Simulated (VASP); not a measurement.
Geometry relaxation, with input and output: Ta (part 1 of 2)

The run: geometry relaxation of Ta (Im-3m, 1 atom in the cell). Method and program: Kohn-Sham DFT of a periodic cell, PBE, VASP PAW PBE potentials, recommended, no spin polarisation (VASP 6.6.1).

The structure derives from an entry of the Crystallography Open Database.

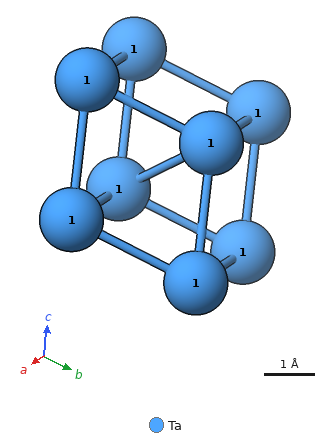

*The starting structure (ball-and-stick view of the cell of the calculation, seen slightly off an axis; atoms are numbered from 1 in the order of the input).*

**INCAR**
```
  PREC = Accurate
  ENCUT = 200
  EDIFF = 1E-7
  ISMEAR = 0
  SIGMA = 0.1
  LREAL = F
  LASPH = T
  NELM = 100
  ALGO = Normal
  ISIF = 3
  LWAVE = F
  LCHARG = F
  GGA = PE
  IBRION = 2
  NSW = 80
  EDIFFG = -0.002
```

**KPOINTS**
```
Automatic mesh
0
Gamma
  18 18 18
```

**POSCAR**
```
Ta                                      
1.0
   -1.6487782663      1.6487782663      1.6487782663
    1.6487782663     -1.6487782663      1.6487782663
    1.6487782663      1.6487782663     -1.6487782663
  Ta            
     1
Direct
     0.0000000000000000    0.0000000000000000    0.0000000000000000
```

Machine: 1 thread of Intel Xeon (Sapphire Rapids), 360 GiB of memory available, shared host.

Run as:
```bash
cat potpaw_PBE.64/Ta_pv/POTCAR > POTCAR
mpirun -np 1 vasp_std > vasp.out
```

**OSZICAR**
```
N       E                     dE             d eps       ncg     rms          rms(c)
DAV:   1     0.129740466219E+02    0.12974E+02   -0.41744E+03  3705   0.579E+02
DAV:   2    -0.120274170054E+02   -0.25001E+02   -0.24499E+02  4184   0.140E+02
DAV:   3    -0.122821016907E+02   -0.25468E+00   -0.25226E+00  3953   0.141E+01
DAV:   4    -0.122831699463E+02   -0.10683E-02   -0.10680E-02  4003   0.815E-01
DAV:   5    -0.122831791768E+02   -0.92305E-05   -0.92300E-05  3848   0.539E-02    0.142E+01
DAV:   6    -0.119229334758E+02    0.36025E+00   -0.38798E-01  3649   0.748E+00    0.693E+00
DAV:   7    -0.118126878624E+02    0.11025E+00   -0.32362E-01  3674   0.650E+00    0.375E-01
DAV:   8    -0.118112952451E+02    0.13926E-02   -0.36869E-03  3787   0.745E-01    0.101E-01
DAV:   9    -0.118112655256E+02    0.29719E-04   -0.10735E-04  3695   0.119E-01    0.347E-02
DAV:  10    -0.118112642406E+02    0.12851E-05   -0.34811E-06  3836   0.244E-02    0.434E-03
DAV:  11    -0.118112633415E+02    0.89912E-06   -0.10675E-07  2714   0.430E-03    0.321E-04
DAV:  12    -0.118112631227E+02    0.21874E-06   -0.52925E-09  1839   0.577E-04    0.131E-04
DAV:  13    -0.118112631176E+02    0.51314E-08   -0.58950E-10  1816   0.242E-04
   1 F= -.11811263E+02 E0= -.11808236E+02  d E =-.118113E+02
       N       E                     dE             d eps       ncg     rms          rms(c)
DAV:   1    -0.118116026508E+02   -0.33953E-03   -0.12764E-02  3560   0.163E+00    0.186E-01
DAV:   2    -0.118112794137E+02    0.32324E-03   -0.41616E-04  3587   0.249E-01    0.652E-02
DAV:   3    -0.118112178357E+02    0.61578E-04   -0.22267E-04  3607   0.180E-01    0.209E-02
DAV:   4    -0.118112252004E+02   -0.73647E-05   -0.23891E-06  4114   0.125E-02    0.289E-03
DAV:   5    -0.118112253863E+02   -0.18594E-06   -0.15558E-07  2565   0.460E-03    0.139E-03
DAV:   6    -0.118112255204E+02   -0.13410E-06   -0.89464E-09  1807   0.822E-04    0.785E-05
DAV:   7    -0.118112255140E+02    0.64463E-08   -0.70561E-10  1794   0.238E-04
   2 F= -.11811226E+02 E0= -.11808201E+02  d E =0.376036E-04
       N       E                     dE             d eps       ncg     rms          rms(c)
DAV:   1    -0.118114696496E+02   -0.24413E-03   -0.66991E-03  3557   0.118E+00    0.135E-01
DAV:   2    -0.118113153968E+02    0.15425E-03   -0.21849E-04  3582   0.180E-01    0.472E-02
DAV:   3    -0.118112733991E+02    0.41998E-04   -0.11667E-04  3606   0.130E-01    0.150E-02
DAV:   4    -0.118112695675E+02    0.38317E-05   -0.12493E-06  4095   0.904E-03    0.209E-03
DAV:   5    -0.118112694215E+02    0.14601E-06   -0.79939E-08  1943   0.331E-03    0.989E-04
DAV:   6    -0.118112693242E+02    0.97298E-07   -0.53918E-09  1792   0.617E-04
   3 F= -.11811269E+02 E0= -.11808243E+02  d E =-.620657E-05
```

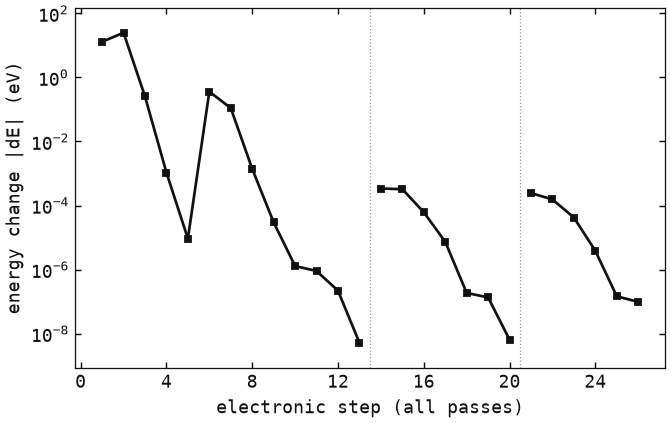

*Convergence of the self-consistent field: energy change |dE| against the electronic step. Each stretch between dotted lines is the SCF of one geometry step of a relaxation.*

The 3 ionic steps take 6 to 13 electronic steps each. The density is held fixed in the first few steps, and dE rises again when its update begins.

**Parts of OUTCAR**
```
PREC = Accurate
   ENCUT = 200
   EDIFF = 1E-7
   ISMEAR = 0
   LREAL = F
   LASPH = T
   NELM = 100
   ISIF = 3
   GGA = PE
   IBRION = 2
   NSW = 80
   EDIFFG = -0.002

 ion  position               nearest neighbor table
   1  0.000  0.000  0.000-

  LATTYP: Found a body centered cubic cell.
 ALAT       =     3.2975565326

  Lattice vectors:

 A1 = (  -1.6487782663,   1.6487782663,   1.6487782663)
 A2 = (   1.6487782663,  -1.6487782663,   1.6487782663)
 A3 = (   1.6487782663,   1.6487782663,  -1.6487782663)

Analysis of symmetry for initial positions (statically):
=====================================================================
 Subroutine PRICEL returns:
 Original cell was already a primitive cell.

 Routine SETGRP: Setting up the symmetry group for a
 body centered cubic supercell.

 Subroutine GETGRP returns: Found 48 space group operations
 (whereof 48 operations were pure point group operations)
 out of a pool of 48 trial point group operations.

The static configuration has the point symmetry O_h .

Analysis of symmetry for dynamics (positions and initial velocities):
=====================================================================
 Subroutine PRICEL returns:
 Original cell was already a primitive cell.

 Routine SETGRP: Setting up the symmetry group for a
 body centered cubic supercell.

 Subroutine GETGRP returns: Found 48 space group operations
 (whereof 48 operations were pure point group operations)
 out of a pool of 48 trial point group operations.

The dynamic configuration has the point symmetry O_h .

 Subroutine INISYM returns: Found 48 space group operations
 (whereof 48 operations are pure point group operations),
 and found     1 'primitive' translations

----------------------------------------------------------------------------------------

                                     Primitive cell

  volume of cell :      17.9286

  direct lattice vectors                    reciprocal lattice vectors
    -1.648778266  1.648778266  1.648778266     0.000000000  0.303254846  0.303254846
     1.648778266 -1.648778266  1.648778266     0.303254846  0.000000000  0.303254846
     1.648778266  1.648778266 -1.648778266     0.303254846  0.303254846  0.000000000

  length of vectors
     2.855767728  2.855767728  2.855767728     0.428867117  0.428867117  0.428867117

  position of ions in fractional coordinates (direct lattice)
     0.000000000  0.000000000  0.000000000

  ion indices of the primitive-cell ions
   primitive index   ion index
                 1           1

----------------------------------------------------------------------------------------

 KPOINTS: Automatic mesh

Automatic generation of k-mesh.
 Grid dimensions read from file:
 generate k-points for:   18   18   18

 Generating k-lattice:

  Cartesian coordinates                     Fractional coordinates (reciprocal lattice)
     0.000000000  0.016847491  0.016847491     0.055555556  0.000000000  0.000000000
     0.016847491  0.000000000  0.016847491     0.000000000  0.055555556  0.000000000
     0.016847491  0.016847491  0.000000000     0.000000000  0.000000000  0.055555556

  Length of vectors
     0.023825951  0.023825951  0.023825951

  Shift w.r.t. Gamma in fractional coordinates (k-lattice)
     0.000000000  0.000000000  0.000000000

 Subroutine IBZKPT returns following result:
 ===========================================

 Found    195 irreducible k-points:

 Following reciprocal coordinates:
            Coordinates               Weight
  0.000000  0.000000  0.000000      1.000000
  0.055556  0.000000  0.000000     12.000000
  0.111111  0.000000  0.000000     12.000000
  0.166667  0.000000  0.000000     12.000000
  0.222222  0.000000  0.000000     12.000000
  0.277778  0.000000  0.000000     12.000000
  0.333333  0.000000  0.000000     12.000000
  0.388889  0.000000  0.000000     12.000000
  0.444444  0.000000  0.000000     12.000000
  0.500000  0.000000  0.000000      6.000000
  0.055556  0.055556  0.000000     24.000000
  0.111111  0.055556  0.000000     48.000000
  0.166667  0.055556  0.000000     48.000000
  0.222222  0.055556  0.000000     48.000000
  0.277778  0.055556  0.000000     48.000000
  0.333333  0.055556  0.000000     48.000000
  0.388889  0.055556  0.000000     48.000000
  0.444444  0.055556 -0.000000     48.000000
  0.111111  0.111111  0.000000     24.000000
  0.166667  0.111111  0.000000     48.000000
  0.222222  0.111111 -0.000000     48.000000
  0.277778  0.111111  0.000000     48.000000
  0.333333  0.111111  0.000000     48.000000
  0.388889  0.111111 -0.000000     48.000000
 [... further k-points ...]
   k-points           NKPTS =    195   k-points in BZ     NKDIM =    195   number of bands    NBANDS=      9
   number of dos      NEDOS =    301   number of ions     NIONS =      1
   total plane-waves  NPLWV =   2744
   dimension x,y,z NGX =    14 NGY =   14 NGZ =   14
   dimension x,y,z NGXF=    28 NGYF=   28 NGZF=   28
   ions per type =               1
   NGX,Y,Z   is equivalent  to a cutoff of   8.15,  8.15,  8.15 a.u.
   NGXF,Y,Z  is equivalent  to a cutoff of  16.30, 16.30, 16.30 a.u.
 SYSTEM =  unknown system
   PREC   = accura    normal or accurate (medium, high low for compatibility)
   ISTART =      0    job   : 0-new  1-cont  2-samecut
   ICHARG =      2    charge: 1-file 2-atom 10-const
   ISPIN  =      1    spin polarized calculation?
   LNONCOLLINEAR =      F non collinear calculations
   LSORBIT =      F    spin-orbit coupling
   LASPH  =      T    aspherical Exc in radial PAW
   ENCUT  =  200.0 eV  14.70 Ry    3.83 a.u.   3.29  3.29  3.29*2*pi/ulx,y,z
   NELM   =    100;   NELMIN=  2; NELMDL= -5     # of ELM steps
   EDIFF  = 0.1E-06   stopping-criterion for ELM
   LREAL  =      F    real-space projection
   EDIFFG = -.2E-02   stopping-criterion for IOM
   NSW    =     80    number of steps for IOM
   IBRION =      2    ionic relax: 0-MD 1-quasi-New 2-CG
   NFREE  =      1    steps in history (QN), initial steepest desc. (CG)
   ISIF   =      3    stress and relaxation
   ISYM   =      2    0-nonsym 1-usesym 2-fastsym
   POTIM  = 0.5000    time-step for ionic-motion
   TEBEG  =    0.0;   TEEND  =   0.0 temperature during run
   PSTRESS=    0.0 pullay stress
   NELECT =      11.0000    total number of electrons
   NUPDOWN=      -1.0000    fix difference up-down
   EMIN   =  10.00;   EMAX   =-10.00  energy-range for DOS
   EFERMI =   0.00;   METHOD = LEGACY
   ISMEAR =     0;   SIGMA  =   0.10  broadening in eV -4-tet -1-fermi 0-gaus
   EFERMI_NEDOS =   21; number of points for ismear=-14 and -15
   IALGO  =     38    algorithm
   IMIX   =      4    mixing-type and parameters
     AMIX     =   0.40;   BMIX     =  1.00
     AMIX_MAG =   1.60;   BMIX_MAG =  1.00
  volume/ion in A,a.u.               =      17.93       120.99
  Fermi-wavevector in a.u.,A,eV,Ry     =   1.391095  2.628788 26.329252  1.935145
  Thomas-Fermi vector in A             =   2.514967
   LORBIT       =      0    0 simple, 1 ext, 2 COOP (PROOUT), +10 PAW based schemes
   GGA     = PE    functional components
   LHFCALC =     F    Hartree Fock is set to
   AEXX    =    0.0000 exact exchange contribution
   IVDW    =     0    specifies the selected vdW correction
   LEPSILON=     F    determine dielectric tensor
   LRPA    =     F    only Hartree local field effects (RPA)
 conjugate gradient relaxation of ions
 non-spin polarized calculation
 Gauss-broadening in eV      SIGMA  =   0.10
  energy-cutoff  :      200.00
  volume of cell :       17.93
 maximum number of plane-waves:       135
 NGX is ok and might be reduce to    14
   NGX =  7   NGY =  7   NGZ =  7

--------------------------------------- Ionic step        1  -------------------------------------------

 number of electron      11.0000022 magnetization
```

The PBE cell relaxation behind this needed 8.6 s of wall time on one MPI rank of Intel Xeon Platinum 8488C (Sapphire Rapids). The machine was shared with other jobs, which can slow a run.
